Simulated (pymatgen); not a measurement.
# How thermal motion changes the powder pattern of Ba₂ZnP₂

Ba₂ZnP₂ in the orthorhombic space group Ibam, with a = 6.756 Å, b = 13.108 Å and c = 6.385 Å. The lines were computed for Cu Kα radiation (1.5418 Å) by kinematic theory, once with the atoms at rest and then with B factors that average 1.22 Å², 2.43 Å² and 4.87 Å². Each pattern is scaled to its strongest line; the right panel compares each line with its height for atoms at rest, relative to the line at the lowest angle.

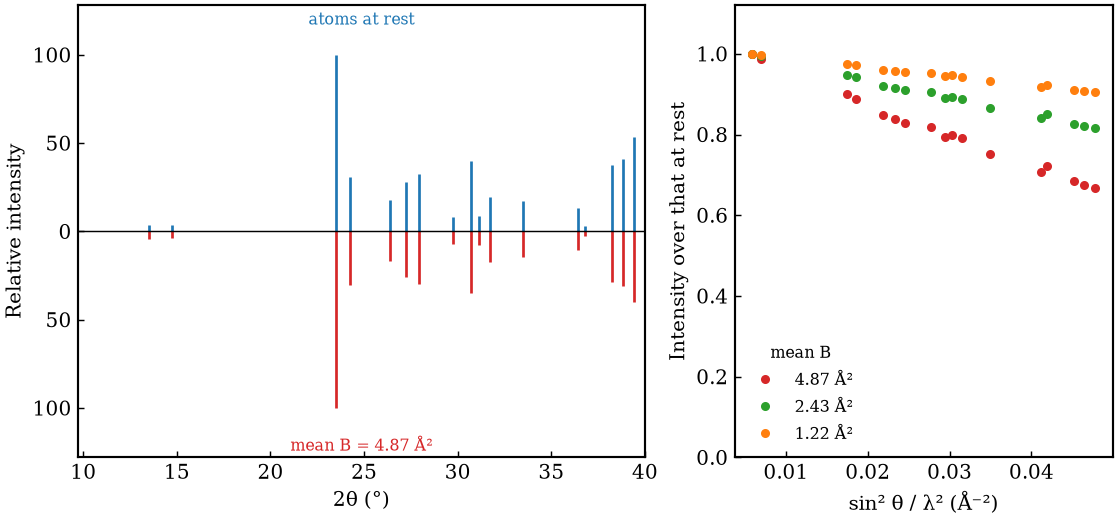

Thermal motion leaves every line where it is and weakens it by exp(−2B sin² θ/λ²), the more the higher the angle. (042) at 39.40°, the line at the highest angle that all runs share, keeps 67 % of its intensity when B averages 4.87 Å², measured against (020) at 13.51°. The formula with that mean B gives 66 %.

Wall times of the underlying runs (pymatgen, X-ray powder pattern, Ba2ZnP2): 4 runs, 3.5 to 3.9 s each, on 1 thread of AMD EPYC 7R43 (Zen 3), shared host.
